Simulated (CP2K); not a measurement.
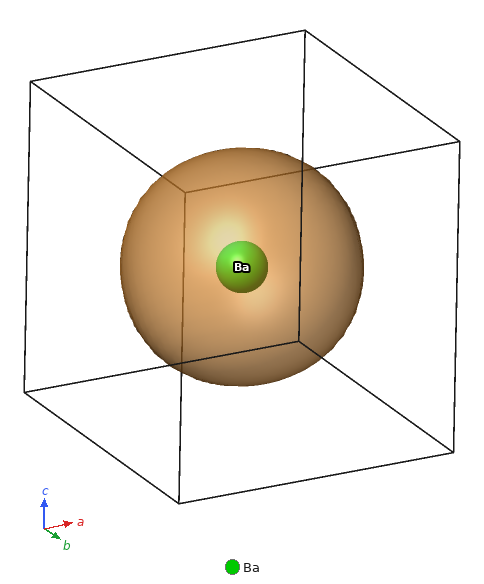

*Ba. Isosurface of the valence charge density (pseudo) at 0.15 e/Å³ (orange), seen at an oblique angle.*

Space group P-1; a structure from a database of computed crystals, not necessarily the ambient phase; changed on purpose from its base cell (cell strained at random at fixed volume).

The calculation used CP2K Kohn-Sham DFT of a periodic cell, RPBE, GTH-PBE with UZH-TZVP basis in CP2K 2026.2.

In a pseudopotential calculation such maps are meaningful between the atoms, not at the nuclei.

Q: How is the density connected at this value?

A: At this value the density breaks into separate islands; it holds about 75 % of the electrons treated as valence. It bridges none of the near contacts. It is pinched off along the shortest Ba–Ba (3.64 Å) and Ba–Ba (3.96 Å) contacts. On the grid the lowest density along these lines, outside the cores, is 0.06 e/Å³ (Ba–Ba, 3.64 Å) and 0.04 e/Å³ (Ba–Ba, 3.96 Å).

Run time: the CP2K run behind this took 91 s on one thread of AMD EPYC 7R43 (Zen 3). The command was `OMP_NUM_THREADS=1 cp2k.psmp -i ba_potential.inp -o ba_potential.out`. The host was shared with other jobs, which can slow a run.
